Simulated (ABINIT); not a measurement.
# RbH (Fm-3m): a self-consistent loop beyond G0W0, cycle by cycle, part 3 of 3

Wanted: G0W0 and self-consistent gaps of RbH (Fm-3m), with the cost of the cycles.

ABINIT 10.8.3; LDA and many-body steps on it, plane waves. Known limits of the many-body steps: not at the basis limit; no spin-orbit coupling.

So far. Step 11 (evGW, cycle 1): Against G0W0 in ABINIT (4×4×4 mesh, 55 bands, screening to 106.1 eV, Godby-Needs plasmon pole), the gap moves by +1.092 eV. Step 14 (evGW, cycle 2): Against the cycle before, the gap moves by +0.100 eV.

The database entry behind the starting cell differs from later determinations by our own check (0.1 to 0.3 % short, probably kX units), so it need not match the best structure at ambient conditions.

## 15. Screening, 4×4×4 mesh, 55 bands, screening to 106.1 eV

This step: RPA screening on LDA, plane waves, norm-conserving pseudopotentials.

run.abi

```
acell 3*1.0 Angstrom
rprim 
  0.000000000000 3.018500000000 3.018500000000
  3.018500000000 0.000000000000 3.018500000000
  3.018500000000 3.018500000000 0.000000000000
ntypat 2
znucl 37 1
natom 2
typat 1 2
xred 
  0.000000000000 0.000000000000 0.000000000000
  0.500000000000 0.500000000000 0.500000000000
pp_dirpath "pseudos"
pseudos "Rb.upf, H.upf"
ecut 31
ngkpt 4 4 4
nshiftk 1
shiftk 0 0 0
kptopt 1
chksymbreak 0
istwfk *1
occopt 1
irdwfk 1
optdriver 3
nband 55
ecuteps 3.9
inclvkb 2
awtr 1
symchi 1
gwcalctyp 10
mbpt_sciss 3.780 eV
nqptdm 1
qptdm 
  0 0 0
indata_prefix "in"
outdata_prefix "out"
tmpdata_prefix "tmp"
```

On the command line:

```console
> OMP_NUM_THREADS=1 mpirun -n 4 abinit run.abi > log
```

Numbers of over 12 decimals in the logs are rounded to 6 here.

Log:

```text
.Version 10.8.3 of ABINIT. v10.8.2 released Aug 2026.

 Symmetries : space group Fm -3 m (#225); Bravais cF (face-center cubic)
[... echo of the input left out ...]
== DATASET  1 ==================================================================
-   mpi_nproc: 4, omp_nthreads: 1 (-1 if OMP is not activated)

--- !DatasetInfo
iteration_state: {dtset: 1, }
dimensions: {natom: 2, nkpt: 8, mband: 55, nsppol: 1, nspinor: 1, nspden: 1, mpw: 3119, }
cutoff_energies: {ecut:  31.0, pawecutdg:  -1.0, }
[...]
[... chi0 elements left out ...]
 For q-point:  0.000010 0.000020 0.000030
  dielectric constant =   2.1879
  dielectric constant without local fields =   2.4090

  Average fulfillment of the sum rule on Im[epsilon] for q-point    1 :     86.27  [%]
[... wings left out ...]
== END DATASET(S) ==============================================================
================================================================================

 -outvars: echo values of variables after computation  --------
           etotal      0.0000000000E+00
            nband          55
             nkpt           8
          spgroup         225
 [... the other variables as echoed above ...]

 Calculation completed.
```

It took 2.8 s on 4 MPI ranks of Arm Neoverse V1, shared host; peak memory 0.14 GiB.

This step gave:

| Quantity | Value |
| --- | --- |
| ε∞ with local fields, on this mesh, along the program's q direction | 2.188 |
| the same without local fields | 2.409 |
| plasma frequency | 15.83 eV |
| plane waves in the screening matrix | 137 |

This screening uses the functional's bands under a rigid shift, the mean opening of the cycle before.

## 16. Screening, 4×4×4 mesh, 55 bands, screening to 106.1 eV

This step: RPA screening on LDA from quasiparticle energies, plane waves, norm-conserving pseudopotentials.

Changes to run.abi since step 15:

```diff
@@ -29,7 +29,13 @@
 symchi 1
+irdqps 1
 gwcalctyp 10
-mbpt_sciss 3.780 eV
-nqptdm 1
+nqptdm 7
 qptdm 
-  0 0 0
+  0.2500000000 0.0000000000 0.0000000000
+  0.5000000000 0.0000000000 0.0000000000
+  0.2500000000 0.2500000000 0.0000000000
+  0.5000000000 0.2500000000 0.0000000000
+  -0.2500000000 0.2500000000 0.0000000000
+  0.5000000000 0.5000000000 0.0000000000
+  -0.2500000000 0.5000000000 0.2500000000
 indata_prefix "in"
```

mrgscr.stdin

```
2
merged
q0_SCR
out_SCR
1
```

On the command line:

```console
> OMP_NUM_THREADS=1 mpirun -n 4 abinit run.abi > log; mrgscr < mrgscr.stdin
```

Log:

```text
.Version 10.8.3 of ABINIT. v10.8.2 released Aug 2026.

 Symmetries : space group Fm -3 m (#225); Bravais cF (face-center cubic)
[... echo of the input left out ...]
== DATASET  1 ==================================================================
-   mpi_nproc: 4, omp_nthreads: 1 (-1 if OMP is not activated)

--- !DatasetInfo
iteration_state: {dtset: 1, }
dimensions: {natom: 2, nkpt: 8, mband: 55, nsppol: 1, nspinor: 1, nspden: 1, mpw: 3119, }
cutoff_energies: {ecut:  31.0, pawecutdg:  -1.0, }
[...]
q-point number  1        q = ( 0.250000, 0.000000, 0.000000) [r.l.u.]
--------------------------------------------------------------------------------
[... chi0 elements left out ...]
  Average fulfillment of the sum rule on Im[epsilon] for q-point    2 :    111.76  [%]

--------------------------------------------------------------------------------
  q-point number  2        q = ( 0.500000, 0.000000, 0.000000) [r.l.u.]
--------------------------------------------------------------------------------
[... chi0 elements left out ...]
  Average fulfillment of the sum rule on Im[epsilon] for q-point    3 :    100.55  [%]

 [... 5 further q-points ...]
```

Elapsed: 6 s, on 4 MPI ranks; peak memory 0.49 GiB.

This step gave:

* plasma frequency: 15.83 eV
* plane waves in the screening matrix: 137

This screening reads the quasiparticle levels of the cycle before.

## 17. evGW, cycle 3

This step: evGW on LDA, plane waves, norm-conserving pseudopotentials.

Changes to run.abi since step 16:

```diff
@@ -23,12 +23,10 @@
 irdwfk 1
-optdriver 3
+optdriver 4
 nband 55
-ecuteps 3.9
-inclvkb 2
-awtr 1
-symchi 1
-irdqps 1
 gwcalctyp 10
-nqptdm 7
-qptdm 
+ecutsigx 31
+symsigma 1
+nkptgw 8
+kptgw 
+  0.0000000000 0.0000000000 0.0000000000
   0.2500000000 0.0000000000 0.0000000000
@@ -40,2 +38,15 @@
   -0.2500000000 0.5000000000 0.2500000000
+bdgw 
+  1 11
+  1 11
+  1 11
+  1 11
+  1 11
+  1 11
+  1 11
+  1 11
+ecuteps 3.9
+irdscr 1
+ppmodel 1
+irdqps 1
 indata_prefix "in"
```

On the command line:

```console
> OMP_NUM_THREADS=1 mpirun -n 4 abinit run.abi > log
```

Log:

```text
.Version 10.8.3 of ABINIT. v10.8.2 released Aug 2026.

 Symmetries : space group Fm -3 m (#225); Bravais cF (face-center cubic)
[... echo of the input left out ...]
== DATASET  1 ==================================================================
-   mpi_nproc: 4, omp_nthreads: 1 (-1 if OMP is not activated)

--- !DatasetInfo
iteration_state: {dtset: 1, }
dimensions: {natom: 2, nkpt: 8, mband: 55, nsppol: 1, nspinor: 1, nspden: 1, mpw: 3119, }
cutoff_energies: {ecut:  31.0, pawecutdg:  -1.0, }
[...]
.  kptgw no:  3; Maximum DeltaE = (   1.132   0.042) for band index:  1
[...]
.  kptgw no:  7; Maximum DeltaE = (  -2.658   0.061) for band index:  1
.  kptgw no:  8; Maximum DeltaE = (   1.092   0.061) for band index:  1

== END DATASET(S) ==============================================================
================================================================================

 -outvars: echo values of variables after computation  --------
           etotal      0.0000000000E+00
            nband          55
             nkpt           8
          spgroup         225
 [... the other variables as echoed above ...]

 Calculation completed.
```

It took 31 s on 4 MPI ranks; peak memory 1.1 GiB.

This step gave:

- quasiparticle gap on the mesh: 6.215 eV
- gap of the density functional on the mesh: 2.536 eV
- k of the valence top: 0.5, 0, 0
- k of the conduction bottom: 0.5, 0, 0
- least direct quasiparticle gap on the computed points: 6.215 eV

Against the cycle before, the gap moves by +0.014 eV.

## 18. Screening, 4×4×4 mesh, 55 bands, screening to 106.1 eV

This step: RPA screening on LDA, plane waves, norm-conserving pseudopotentials.

run.abi

```
acell 3*1.0 Angstrom
rprim 
  0.000000000000 3.018500000000 3.018500000000
  3.018500000000 0.000000000000 3.018500000000
  3.018500000000 3.018500000000 0.000000000000
ntypat 2
znucl 37 1
natom 2
typat 1 2
xred 
  0.000000000000 0.000000000000 0.000000000000
  0.500000000000 0.500000000000 0.500000000000
pp_dirpath "pseudos"
pseudos "Rb.upf, H.upf"
ecut 31
ngkpt 4 4 4
nshiftk 1
shiftk 0 0 0
kptopt 1
chksymbreak 0
istwfk *1
occopt 1
irdwfk 1
optdriver 3
nband 55
ecuteps 3.9
inclvkb 2
awtr 1
symchi 1
gwcalctyp 10
mbpt_sciss 3.794 eV
nqptdm 1
qptdm 
  0 0 0
indata_prefix "in"
outdata_prefix "out"
tmpdata_prefix "tmp"
```

Log:

```text
.Version 10.8.3 of ABINIT. v10.8.2 released Aug 2026.

 Symmetries : space group Fm -3 m (#225); Bravais cF (face-center cubic)
[... echo of the input left out ...]
== DATASET  1 ==================================================================
-   mpi_nproc: 4, omp_nthreads: 1 (-1 if OMP is not activated)

--- !DatasetInfo
iteration_state: {dtset: 1, }
dimensions: {natom: 2, nkpt: 8, mband: 55, nsppol: 1, nspinor: 1, nspden: 1, mpw: 3119, }
cutoff_energies: {ecut:  31.0, pawecutdg:  -1.0, }
[...]
[... chi0 elements left out ...]
 For q-point:  0.000010 0.000020 0.000030
  dielectric constant =   2.1864
  dielectric constant without local fields =   2.4071

  Average fulfillment of the sum rule on Im[epsilon] for q-point    1 :     86.30  [%]
[... wings left out ...]
== END DATASET(S) ==============================================================
================================================================================

 -outvars: echo values of variables after computation  --------
           etotal      0.0000000000E+00
            nband          55
             nkpt           8
          spgroup         225
 [... the other variables as echoed above ...]

 Calculation completed.
```

The job ended after 2.7 s (4 MPI ranks; peak memory 0.14 GiB; 10 s of CPU time).

Numbers from this step:

- ε∞ with local fields, on this mesh, along the program's q direction: 2.186
- the same without local fields: 2.407
- plasma frequency: 15.83 eV
- plane waves in the screening matrix: 137

This screening uses the functional's bands under a rigid shift, the mean opening of the cycle before.

## 19. Screening, 4×4×4 mesh, 55 bands, screening to 106.1 eV

This step: RPA screening on LDA from quasiparticle energies, plane waves, norm-conserving pseudopotentials.

Changes to run.abi since step 18:

```diff
@@ -29,7 +29,13 @@
 symchi 1
+irdqps 1
 gwcalctyp 10
-mbpt_sciss 3.794 eV
-nqptdm 1
+nqptdm 7
 qptdm 
-  0 0 0
+  0.2500000000 0.0000000000 0.0000000000
+  0.5000000000 0.0000000000 0.0000000000
+  0.2500000000 0.2500000000 0.0000000000
+  0.5000000000 0.2500000000 0.0000000000
+  -0.2500000000 0.2500000000 0.0000000000
+  0.5000000000 0.5000000000 0.0000000000
+  -0.2500000000 0.5000000000 0.2500000000
 indata_prefix "in"
```

mrgscr.stdin is that of step 16.

On the command line:

```console
> OMP_NUM_THREADS=1 mpirun -n 4 abinit run.abi > log; mrgscr < mrgscr.stdin
```

Log:

```text
.Version 10.8.3 of ABINIT. v10.8.2 released Aug 2026.

 Symmetries : space group Fm -3 m (#225); Bravais cF (face-center cubic)
[... echo of the input left out ...]
== DATASET  1 ==================================================================
-   mpi_nproc: 4, omp_nthreads: 1 (-1 if OMP is not activated)

--- !DatasetInfo
iteration_state: {dtset: 1, }
dimensions: {natom: 2, nkpt: 8, mband: 55, nsppol: 1, nspinor: 1, nspden: 1, mpw: 3119, }
cutoff_energies: {ecut:  31.0, pawecutdg:  -1.0, }
[...]
q-point number  1        q = ( 0.250000, 0.000000, 0.000000) [r.l.u.]
--------------------------------------------------------------------------------
[... chi0 elements left out ...]
  Average fulfillment of the sum rule on Im[epsilon] for q-point    2 :    111.85  [%]

--------------------------------------------------------------------------------
  q-point number  2        q = ( 0.500000, 0.000000, 0.000000) [r.l.u.]
--------------------------------------------------------------------------------
[... chi0 elements left out ...]
  Average fulfillment of the sum rule on Im[epsilon] for q-point    3 :    100.64  [%]

 [... 5 further q-points ...]
```

It took 5.7 s on 4 MPI ranks; peak memory 0.49 GiB; 23 s of CPU time.

Numbers from this step:

```yaml
plasma_frequency: 15.83 eV
plane_waves_in_the_screening_matrix: 137
```

This screening reads the quasiparticle levels of the cycle before.

## 20. evGW, cycle 4

This step: evGW on LDA, plane waves, norm-conserving pseudopotentials.

Changes to run.abi since step 19:

```diff
@@ -23,12 +23,10 @@
 irdwfk 1
-optdriver 3
+optdriver 4
 nband 55
-ecuteps 3.9
-inclvkb 2
-awtr 1
-symchi 1
-irdqps 1
 gwcalctyp 10
-nqptdm 7
-qptdm 
+ecutsigx 31
+symsigma 1
+nkptgw 8
+kptgw 
+  0.0000000000 0.0000000000 0.0000000000
   0.2500000000 0.0000000000 0.0000000000
@@ -40,2 +38,15 @@
   -0.2500000000 0.5000000000 0.2500000000
+bdgw 
+  1 11
+  1 11
+  1 11
+  1 11
+  1 11
+  1 11
+  1 11
+  1 11
+ecuteps 3.9
+irdscr 1
+ppmodel 1
+irdqps 1
 indata_prefix "in"
```

On the command line:

```console
> OMP_NUM_THREADS=1 mpirun -n 4 abinit run.abi > log
```

Log:

```text
.Version 10.8.3 of ABINIT. v10.8.2 released Aug 2026.

 Symmetries : space group Fm -3 m (#225); Bravais cF (face-center cubic)
[... echo of the input left out ...]
== DATASET  1 ==================================================================
-   mpi_nproc: 4, omp_nthreads: 1 (-1 if OMP is not activated)

--- !DatasetInfo
iteration_state: {dtset: 1, }
dimensions: {natom: 2, nkpt: 8, mband: 55, nsppol: 1, nspinor: 1, nspden: 1, mpw: 3119, }
cutoff_energies: {ecut:  31.0, pawecutdg:  -1.0, }
[...]
.  kptgw no:  3; Maximum DeltaE = (  -0.965   0.052) for band index:  1
[...]
.  kptgw no:  7; Maximum DeltaE = (   1.154   0.027) for band index:  1
.  kptgw no:  8; Maximum DeltaE = (  -0.964   0.039) for band index:  1

== END DATASET(S) ==============================================================
================================================================================

 -outvars: echo values of variables after computation  --------
           etotal      0.0000000000E+00
            nband          55
             nkpt           8
          spgroup         225
 [... the other variables as echoed above ...]

 Calculation completed.
```

The job ended after 31 s (4 MPI ranks; peak memory 1.1 GiB).

This step gave:

```yaml
quasiparticle_gap_on_the_mesh: 6.218 eV
gap_of_the_density_functional_on_the_mesh: 2.536 eV
k_of_the_valence_top: 0.5, 0, 0
k_of_the_conduction_bottom: 0.5, 0, 0
least_direct_quasiparticle_gap_on_the_computed_points: 6.218 eV
```

Against the cycle before, the gap moves by +0.003 eV.

## 21. Side by side

Times are wall times on 4 MPI ranks of Arm Neoverse V1, shared host, good to a factor of about two. A run's time includes the screening step that it read.

```
           run   mesh  bands  screening cutoff (eV)  DFT gap (eV)  gap on the mesh (eV)  direct (eV)  ε∞ used  time
          G0W0  4×4×4     55                  106.1         2.536                 5.009        5.009     2.90  12 s
evGW0, cycle 1  4×4×4     55                  106.1         2.536                 5.615        5.615     2.90  39 s
evGW0, cycle 2  4×4×4     55                  106.1         2.536                 5.404        5.404     2.90  39 s
evGW0, cycle 3  4×4×4     55                  106.1         2.536                 5.418        5.418     2.90  39 s
evGW0, cycle 4  4×4×4     55                  106.1         2.536                 5.417        5.417     2.90  39 s
 evGW, cycle 1  4×4×4     55                  106.1         2.536                 6.101        6.101     2.29  41 s
 evGW, cycle 2  4×4×4     55                  106.1         2.536                 6.201        6.201     2.20  41 s
 evGW, cycle 3  4×4×4     55                  106.1         2.536                 6.215        6.215     2.19  40 s
 evGW, cycle 4  4×4×4     55                  106.1         2.536                 6.218        6.218     2.19  40 s
```

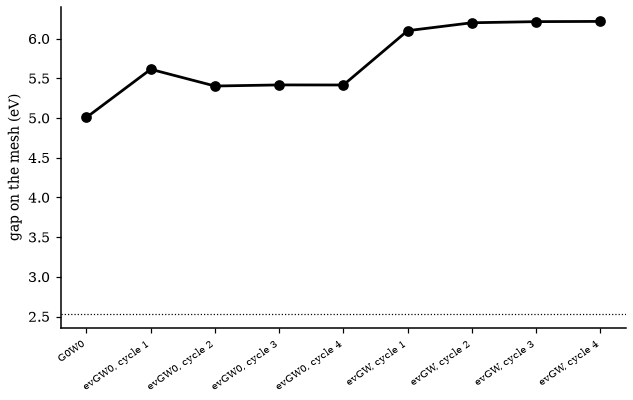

The gap through the cycles; the dotted line is the starting gap.

## 22. Results

```json
{
  "G0W0": "5.009 eV",
  "evGW0, cycle 1": "5.615 eV",
  "evGW0, cycle 2": "5.404 eV",
  "evGW0, cycle 3": "5.418 eV",
  "evGW0, cycle 4": "5.417 eV",
  "evGW, cycle 1": "6.101 eV",
  "evGW, cycle 2": "6.201 eV",
  "evGW, cycle 3": "6.215 eV",
  "evGW, cycle 4": "6.218 eV",
  "known limits": "not at the basis limit; no spin-orbit coupling"
}
```

What this shows: Only the bands that the input lists are updated; the others, empty or deep, keep the functional's energies or take a rigid shift. The evGW loop starts from the last levels of evGW0, so its cycles and time come on top of those. evGW0 ends at 5.42 eV, +0.41 eV from G0W0, after 4 cycles that took 2.2 min beside the first screening; the last moved the gap by 0.001 eV. evGW ends at 6.22 eV, +1.21 eV from G0W0, after 4 cycles that took 2.7 min beside the first screening; the last moved the gap by 0.003 eV. The first cycle of evGW0 takes the full correction, without the factor Z, so it overshoots the one-shot value. Bands and cutoff are finite, so the gap is not at the basis limit. The miss can reach some tenths of an eV and take either sign; the mesh is an error of its own. In the updated screening the q = 0 part is built from Kohn-Sham bands under a rigid shift, the other q from the quasiparticle levels. The many-body steps are scalar-relativistic: spin-orbit coupling is not in them.

[Paths, hosts, dates, memory and timing lines, banners, echoed tables and standing remarks are left out of the program output.]

[Logs are printed without paths, hosts, clocks, repeated set-up lines and the standing remarks that a program may print on its own settings, such as how far it seeks lower states.]

[Runs of the session that timed out or met a known fault of the program may be left out.]

[Hosts, paths, dates, database ids (printed as entryN), source tags and the programs' standing remarks are cut or masked in the printed files.]

[G0W0 gaps are taken among the corrected bands and points alone; a level outside them can change the order at an edge.]

[Where the unnamed code stands beside ABINIT at settings called matched, ABINIT's density can come from a denser mesh and the files from another edition; pairs whose starting gaps differed by over 0.03 eV were left out, so agreement reads better than it is.]
